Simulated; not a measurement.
# ZrO2: what the fields show

```
Zr O
1.0
     5.68847    0.00000    0.00000
     0.00000    5.44652    0.00000
     0.00000    0.00000    4.85231
Zr O
4 8
Cartesian
  5.5151 3.9996 3.6392
  0.1734 1.4469 1.2131
  2.6709 1.4469 3.6392
  3.0176 3.9996 1.2131
  3.6161 5.0938 4.3460
  2.0724 0.3527 1.9199
  0.7719 0.3527 4.3460
  4.9166 5.0938 1.9199
  4.4053 2.5360 4.8443
  1.2832 2.9106 2.4181
  1.5610 2.9106 4.8443
  4.1274 2.5360 2.4181
```

Space group Pca2₁; not relaxed (largest force 0.7 eV/Å); computed pressure about −15 GPa in this cell; PAW files of the earlier set (soft_1).

Level of theory: DFT PBE, scalar-relativistic, plane waves, PAW.

In a PAW calculation such maps are meaningful between the atoms, not at the nuclei.

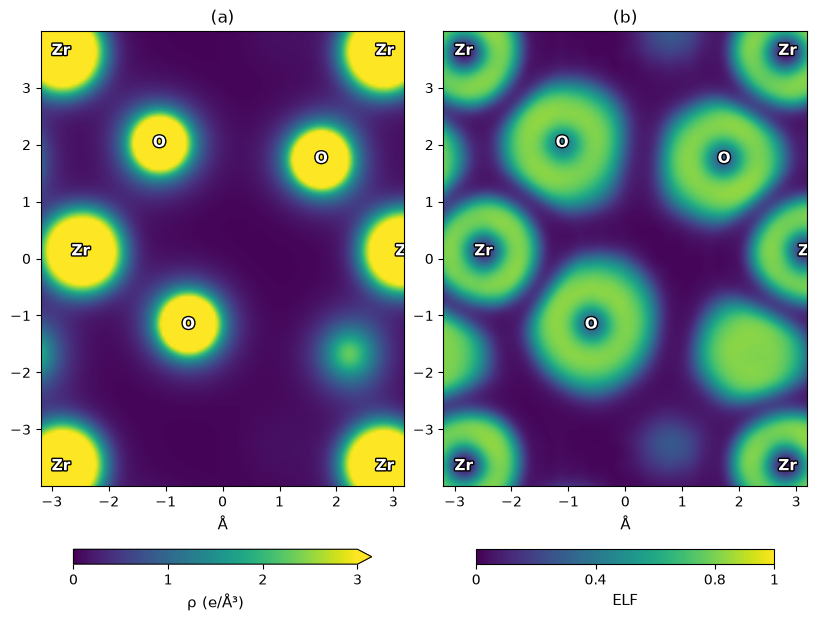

Figure 1. (a) valence charge density (pseudo); (b) electron localisation function on the (011) plane of the conventional cell.

### Read the bonding off the picture.

- The plane passes through Zr and O nuclei.
- Atoms just off the plane (O, 0.6 Å away) can leave unmarked features too.
- Zr–O (2.20 Å): ρ at the midpoint is about 0.55 e/Å³; the ELF peaks at about 0.85 in the valence shell of O, 0.6 Å from its nucleus, and drops to about 0.20 between the two atoms (no shared electron pair shows on this line).
- Zr–O (2.30 Å): ρ is about 0.42 e/Å³ halfway; the ELF peaks at about 0.85 in the valence shell of O, 0.6 Å from its nucleus, and drops to about 0.15 between the two atoms (no localised pair shows between them).
- Zr–O (2.38 Å): the density is about 0.34 e/Å³ at the midpoint; the ELF peaks at about 0.85 in the valence shell of O, 0.6 Å from its nucleus, and drops to about 0.15 between the two atoms; no localised pair shows between them.
- Between the atoms the lowest density in this plane is 0.03 e/Å³.
- The features right at Zr lie inside the PAW spheres, where the map follows smoothed inner orbitals and isn't to be read closely.

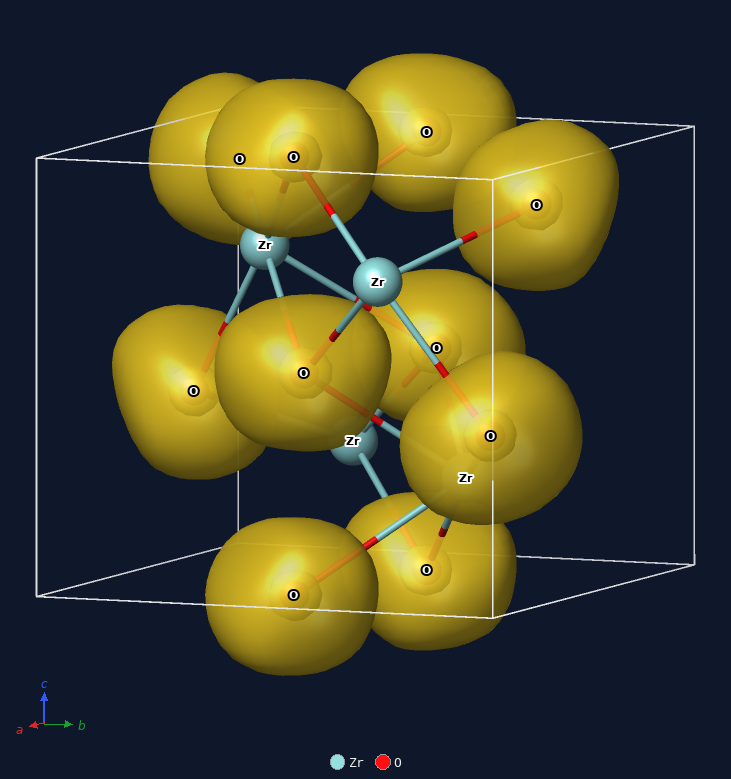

Figure 2. Isosurface of the ELF at 0.6 (yellow), seen slightly off an axis. Only the valence region is drawn (cores and ρ < 0.01 e/Å³ removed). Sticks mark near contacts.

### Where are the electrons localised?

The ELF exceeds this value in eight regions wrapped around O (the valence shell of each), counted in one cell of 12 atoms. Regions shared between cells count once.


Zr–O (2.12 Å): the ELF peaks at about 0.80 in the valence shell of O, 0.6 Å from its nucleus, and drops to about 0.25 between the two atoms (no shared electron pair shows on this line). Zr–O (2.19 Å): the ELF peaks at about 0.85 in the valence shell of O, 0.6 Å from its nucleus, and drops to about 0.20 between the two atoms: no shared electron pair shows on this line.

### Does the calculation make it a metal, or give it a gap?

It is gapped, with a Kohn–Sham gap of 2.9 eV on the k-point mesh, an upper bound to the gap of this method.

Time and hardware: the PBE single point behind this (12 atoms in its input) needed 47 s of wall time on 4 threads of Arm Neoverse N1, with a peak memory of 0.89 GiB. The command was `dft run input.yaml --threads 4 --pin off --max-ram 8192MiB --backend cpu --events-out ev --progress --plain --runs-dir out`. The host was shared, and the program was a development build.
